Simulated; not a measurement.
**Single-point calculation of ReOs**

System: ReOs (P-6m2, 2 atoms in the cell).
Method: DFT, PBEsol, all-electron LAPW, scalar-relativistic, no spin polarisation.

The structure derives from a Materials Project entry. It belongs to a series of runs on one base structure; here: no spin polarisation, LAPW. Figures and captions count atoms from 1; the log counts them from 0 in places.

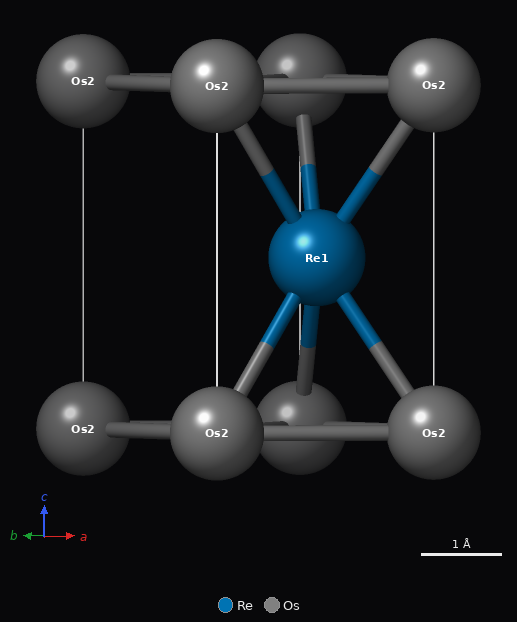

The input geometry (ball-and-stick view of the cell of the calculation, seen at an oblique angle; atoms are numbered from 1 in the order of the input). Near neighbours in the crystal (not all of them lie inside the picture): Re has 6 Os at 2.71 Å and 6 Re at 2.76 Å; Os has 6 Os at 2.76 Å and 6 Re at 2.71 Å.

Input file
```yaml
crystal:
  lattice:
    - [2.7573303527, 0.0, 0.0]
    - [-1.3786651764, 2.3879181321, 0.0]
    - [0.0, 0.0, 4.38242818]
  atoms:
    - { symbol: Re, position: [0.6666666667, 0.3333333333, 0.5] }
    - { symbol: Os, position: [0.0, 0.0, 0.0] }
kpoints:
  mp_grid: { grid: [14, 14, 8] }
scf:
  occupations: { method: fermi_dirac, width: 0.05 }
  lower_state_search: "off"
hamiltonian:
  xc: pbesol
  pseudopotentials: { kind: all_electron, lapw: { basis_error: 0.001 } }
output:
  forces: true
  stress: true
  eigenvalues: false
  populations: true
  dos: { projected: true, de: 0.1, e_range: [-8, 5] }
```

Machine: 1 thread of Arm Neoverse N1, 24 GiB of memory available, shared host.

Run as:
```bash
dft run input.yaml --threads 1 --pin off --max-ram 3072MiB --backend cpu --events-out ev --progress --plain --runs-dir out
```

Log
```
settings of this run that can trade accuracy for cost: output.eigenvalues: false. Do not mix this run's numbers with those of runs without the same settings; the input reference describes each key
Re: projections on atomic orbitals take those of the free atom 1s2 2s2 2p6 3s2 3p6 3d10 4s2 4p6 4d10 4f14 5s2 5p6 5d5 6s2, of charge +0.00 (hamiltonian.pseudopotentials.projection_atoms)
Os: projections on atomic orbitals take those of the free atom 1s2 2s2 2p6 3s2 3p6 3d10 4s2 4p6 4d10 4f14 5s2 5p6 5d6 6s2, of charge +0.00 (hamiltonian.pseudopotentials.projection_atoms)
LAPW: plane waves up to 8.688 Å⁻¹, error target 1.0e-3 eV per atom; small_component_spin mean_spin; Re in spheres of 1.358 Å, 39 of its electrons in bands, Dirac shells []; Os in spheres of 1.351 Å, 40 of its electrons in bands, Dirac shells [] (how accurate: hamiltonian.pseudopotentials.lapw.basis_error, Limitations)
Engine: dft, aarch64-unknown-linux-gnu
Pseudopotentials: kind: all_electron
Pseudopotential: Re, LAPW, valence charge 39, lapw/all_electron/scalar/gaussian/Re, Koelling and Harmon's equation, gaussian nucleus
Pseudopotential: Os, LAPW, valence charge 40, lapw/all_electron/scalar/gaussian/Os, Koelling and Harmon's equation, gaussian nucleus
Functional definition: PBEsol
  exchange = pbesol_x
  correlation = pbesol_c
Crystal: 2 atoms, lattice volume = 28.855 Å³
Basis set: ecut = 287.59508416675595 eV, 313 PW (Γ), exchange–correlation at level 2
Bands: 48, of which v1, the nominal top of the filled ones, is band 40 counted from 1 (39 counted from 0)
Symmetry: 12 space group operations
Space group: P-6m2 (ITA 187), of the structure as read, at distance tolerance 3.1e-5 Å
k-points: 120 of 1568 (time reversal used)
Non-local potential: Re, projectors of the file, none
Non-local potential: Os, projectors of the file, none
Initial density: superposition of atomic densities (chi_scale 0.1, normalization cell, long waves kept (reshape's long-wave potential 0.00 eV rms))
Initial wavefunctions: plane waves of lowest kinetic energy (no species holds an atomic orbital)
Functional: x = pbesol(κ = 0.804, μ = 0.12345679012345678), c = pbesol(β = 0.046)
iter 1 solved again at ethr=1.81e-4 eV; its pass at ethr=1.00e-1 eV (dr2=1.43e-1 eV) is discarded
SCF iter   1: F=—  HF=-923315.169692 eV  |F-HF|=—  |Δ(HF+E_count)|=         —  Δρ=3.11e-2  dr2=1.43e-1  ethr=1.81e-4  ⟨swp⟩=3.0  Hψ=36262  notcnv=0
preconditioner: auto → Kerker (q_TF=auto, 3.227 Å⁻¹)  [metal: Δε(μ)=0.020 eV  Ē_g=39.251 eV  σ=0.050 eV  W_gap=0.10  n_scr=22 (ndim 8)  ℏωp=51.3 eV  f_vac=0.000  D(μ)=1.42/eV (n_scr^D=10)]
SCF iter   2: F=—  HF=-923314.788216 eV  |F-HF|=—  |Δ(HF+E_count)|=   3.81e-1  Δρ=1.38e-2  dr2=4.00e-2  ethr=1.81e-4  ⟨swp⟩=2.1  Hψ=17769  notcnv=0
SCF iter   3: F=—  HF=-923314.771031 eV  |F-HF|=—  |Δ(HF+E_count)|=   1.72e-2  Δρ=1.05e-2  dr2=5.73e-2  ethr=5.07e-5  ⟨swp⟩=2.0  Hψ=16851  notcnv=0
SCF iter   4: F=—  HF=-923314.762194 eV  |F-HF|=—  |Δ(HF+E_count)|=   8.84e-3  Δρ=6.82e-3  dr2=1.11e-2  ethr=5.07e-5  ⟨swp⟩=2.0  Hψ=16750  notcnv=0
SCF iter   5: F=—  HF=-923314.760809 eV  |F-HF|=—  |Δ(HF+E_count)|=         —  Δρ=4.11e-3  dr2=4.91e-3  ethr=1.41e-5  ⟨swp⟩=2.0  Hψ=16725  notcnv=0
the basis was enlarged: its passes take 55.1 KiB over the memory plan, 1 of 1 planned eigensolver slots
SCF iter   6: F=—  HF=-923314.760597 eV  |F-HF|=—  |Δ(HF+E_count)|=   2.12e-4  Δρ=1.52e-3  dr2=6.76e-4  ethr=6.21e-6  ⟨swp⟩=2.0  Hψ=16780  notcnv=0
iter 7 solved again at ethr=4.39e-8 eV; its pass at ethr=8.56e-7 eV (dr2=3.47e-5 eV) is discarded
SCF iter   7: F=—  HF=-923314.760586 eV  |F-HF|=—  |Δ(HF+E_count)|=   1.11e-5  Δρ=3.49e-4  dr2=3.47e-5  ethr=4.39e-8  ⟨swp⟩=2.0  Hψ=28544  notcnv=0
SCF iter   8: F=—  HF=-923314.760575 eV  |F-HF|=—  |Δ(HF+E_count)|=   1.05e-5  Δρ=2.27e-4  dr2=2.61e-5  ethr=4.39e-8  ⟨swp⟩=2.0  Hψ=16792  notcnv=0
SCF iter   9: F=—  HF=-923314.760573 eV  |F-HF|=—  |Δ(HF+E_count)|=   2.92e-6  Δρ=7.66e-5  dr2=4.15e-6  ethr=3.30e-8  ⟨swp⟩=2.0  Hψ=16792  notcnv=0
SCF iter  10: F=—  HF=-923314.760572 eV  |F-HF|=—  |Δ(HF+E_count)|=   4.66e-7  Δρ=2.01e-5  dr2=2.88e-7  ethr=5.25e-9  ⟨swp⟩=2.0  Hψ=16792  notcnv=0
SCF iter  11: F=-923314.760572 eV  HF=-923314.760572 eV  |F-HF|=2.24e-8  |Δ(HF+E_count)|=   2.17e-8  Δρ=6.31e-6  dr2=2.20e-8  ethr=3.64e-10  ⟨swp⟩=2.0  Hψ=16792  notcnv=0
SCF 1 converged in 11 iterations: F = -923314.760572 eV  dr2 = 2.20e-8
```

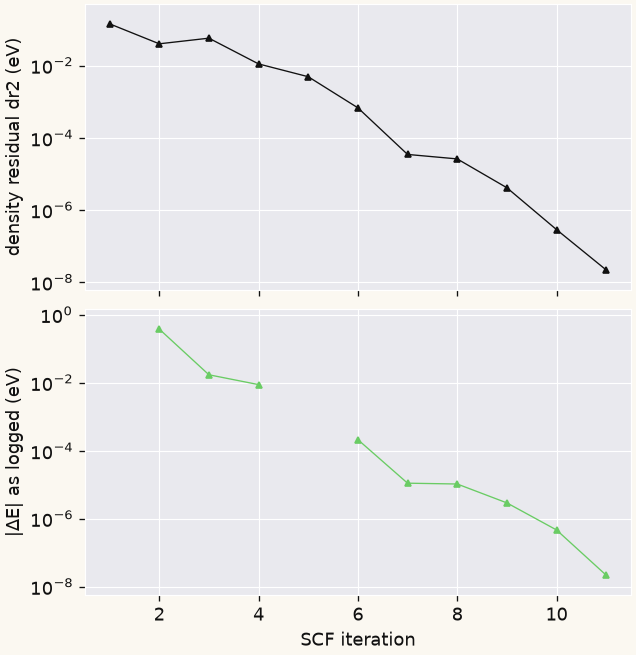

Convergence of the self-consistent field: density residual dr2 and size of the energy change against the SCF iteration. The residual falls almost steadily, with no more than small rises.

```
SCF converged after 11 iterations
Free energy (F): -923314.760572 eV
Harris-Foulkes:  -923314.760572 eV  (|F-HF|=2.24e-8)
Internal energy: -923314.746051 eV  (E = F + TS)
E sigma→0 (E₀):  -923314.753312 eV
Entropy (-TS):   -0.014521 eV (-7.260 meV/atom)
Fermi energy:    31.388586 eV
--- Per-component energies (eV) ---
  E_band       = -4775.207898
  E_kinetic    = 1039257.709310
  E_xc         = -18037.244297
  E_electrostatic = -1944535.211064  (all electrons and nuclei)
  E_smearing   = -0.014521  (= −TS)
  E_closure    = 0.000000  (closes the sum)
  E_atoms      = -923290.151013  (free atoms, spherical and without spin; not in F)
  Σ components = -923314.760572   (vs F -923314.760572, Δ=0.00e0)
  Basis errors (estimates in eV, not in F): energy 2.3e-4 per atom: plane waves 2.0e-4 (1.0e-4 summed), levels above the bands 1.5e-117, relativity 6.1e-8, radial functions 3.5e-5, core shells 1.6e-6; eigenvalues (radial functions only) 3.1e-6; not estimated: angular momenta, meshes, grids; target (lapw.basis_error) 1.0e-3; muffin-tin radii Re 1.358 Å, Os 1.351 Å
--- Forces (eV/Å), atoms counted from 1 ---
  atom   1  Re     0.00000000     0.00000000     0.00000000
  atom   2  Os    -0.00000000    -0.00000000     0.00000000
  max |Σ_I F_I| component: 3.70e-17 eV/Å
--- Stress (GPa, compression-positive) ---
       -6.027178       0.000000       0.000000
        0.000000      -6.027178       0.000000
        0.000000       0.000000      -7.180703
  P = ⅓ Tr σ = -6.4117 GPa (-64.117 kbar)
--- Band table (eV; the first three rows and the last of 120) ---
  k-point 0: bands = ["-235.6688", "-235.6644", "-235.6644", "-235.6510", "-235.6510", "-218.2266", "-218.2266", "-218.2263", "-218.2187", "-218.2187", "-54.8573", "-48.6563", "-15.4351", "-15.4272", "-15.4190", "-15.4163", "-15.4163", "-15.4118", "-15.4118", "-14.3841", "-13.9222", "-13.9222", "-10.5200", "-10.0542", "-10.0542", "-5.8233", "-5.8188", "-5.8170", "-5.8170", "-5.8113", "-5.8113", "-5.7865", "20.9996", "24.2019", "28.8858", "28.8858", "29.2605", "30.0959", "30.0959", "30.5547", "30.5547", "31.7458", "34.0010", "34.0010", "40.8589", "44.7101", "47.0029", "48.3922"]
  k-point 1: bands = ["-235.6688", "-235.6644", "-235.6644", "-235.6510", "-235.6510", "-218.2266", "-218.2266", "-218.2263", "-218.2187", "-218.2187", "-54.8573", "-48.6564", "-15.4351", "-15.4272", "-15.4190", "-15.4163", "-15.4163", "-15.4118", "-15.4118", "-14.3727", "-13.9220", "-13.9220", "-10.5371", "-10.0546", "-10.0546", "-5.8233", "-5.8188", "-5.8170", "-5.8170", "-5.8113", "-5.8113", "-5.7865", "21.1917", "24.2212", "28.7999", "28.7999", "29.1413", "29.8935", "29.8935", "30.8922", "30.8922", "31.1745", "34.0275", "34.0275", "41.6801", "44.3235", "47.6756", "47.9397"]
  k-point 2: bands = ["-235.6688", "-235.6644", "-235.6644", "-235.6510", "-235.6510", "-218.2266", "-218.2266", "-218.2263", "-218.2187", "-218.2187", "-54.8571", "-48.6567", "-15.4352", "-15.4272", "-15.4190", "-15.4163", "-15.4163", "-15.4119", "-15.4119", "-14.3449", "-13.9214", "-13.9214", "-10.5789", "-10.0555", "-10.0555", "-5.8234", "-5.8188", "-5.8169", "-5.8169", "-5.8113", "-5.8113", "-5.7865", "21.7391", "24.2218", "28.6638", "28.6638", "28.8248", "29.5604", "29.5604", "29.9914", "31.5521", "31.5521", "34.0111", "34.0111", "43.6263", "43.9741", "46.5129", "49.4874"]
  k-point 119: bands = ["-235.6688", "-235.6644", "-235.6644", "-235.6510", "-235.6510", "-218.2266", "-218.2266", "-218.2263", "-218.2187", "-218.2187", "-54.7989", "-48.5724", "-15.4338", "-15.4248", "-15.4230", "-15.4219", "-15.4205", "-15.4099", "-15.4091", "-14.4682", "-14.3563", "-14.2247", "-10.7393", "-10.6057", "-10.4437", "-5.8215", "-5.8200", "-5.8149", "-5.8146", "-5.8127", "-5.8115", "-5.7970", "26.0233", "26.0691", "27.1138", "27.1768", "28.3144", "28.8514", "30.7238", "30.8881", "33.5536", "34.2549", "39.4018", "40.2107", "41.2041", "41.3613", "43.3052", "43.9998"]
--- Löwdin populations: 2 sites ---
  site symbol       q [e]
     0     Re     74.8614
     1     Os     75.8103
  spilling = 0.002174 (of n_electrons = 151.000000)
settings of this run that can trade accuracy for cost: output.eigenvalues: false. Do not mix this run's numbers with those of runs without the same settings; the input reference describes each key
```

File populations.tsv
```
# site	symbol	l	j	q
# orbitals = lowdin
# n_electrons = 151.000000
# spilling = 0.002174
# projection_atom_Re: 1s2 2s2 2p6 3s2 3p6 3d10 4s2 4p6 4d10 4f14 5s2 5p6 5d5 6s2
# projection_atom_Os: 1s2 2s2 2p6 3s2 3p6 3d10 4s2 4p6 4d10 4f14 5s2 5p6 5d6 6s2
0	Re	0_1S	-	2.000000
0	Re	0_2S	-	1.999985
0	Re	0_3S	-	1.999820
0	Re	0_4S	-	1.998143
0	Re	0_5S	-	1.971146
0	Re	0_6S	-	0.950140
0	Re	1_2P	-	6.000000
0	Re	1_3P	-	5.999999
0	Re	1_4P	-	5.999956
0	Re	1_5P	-	5.994741
0	Re	2_3D	-	10.000000
0	Re	2_4D	-	9.999966
0	Re	2_5D	-	5.947717
0	Re	3_4F	-	13.999796
1	Os	0_1S	-	2.000000
1	Os	0_2S	-	1.999986
1	Os	0_3S	-	1.999828
1	Os	0_4S	-	1.998241
1	Os	0_5S	-	1.973795
1	Os	0_6S	-	0.949333
1	Os	1_2P	-	6.000000
1	Os	1_3P	-	5.999999
1	Os	1_4P	-	5.999959
1	Os	1_5P	-	5.995526
1	Os	2_3D	-	10.000000
1	Os	2_4D	-	9.999970
1	Os	2_5D	-	6.893814
1	Os	3_4F	-	13.999897
```

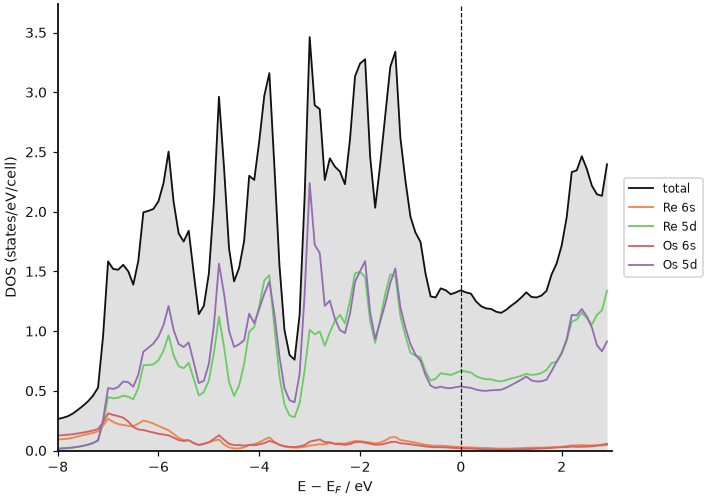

Density of states (projected on atomic shells), with energies from the Fermi level. There are states at the Fermi level: a metal at this level of theory.

Summary

- outcome: converged
- space group (tolerance 0.01 Å): P-6m2 (187)
- electrons in bands (core shells apart): 79
- free energy: −923314.7606 eV
- Fermi energy: 31.389 eV
- pressure: −6.41 GPa
- electronic character: metal
- largest force (length of the vector): under 0.001 eV/Å
- wall time: 3.4 min
- peak memory: 0.6 GiB

Notes

Spin–orbit coupling is left out, which matters for Os and Re. The cell is under a tension of 6.4 GPa at this level, so it is not at its equilibrium volume.
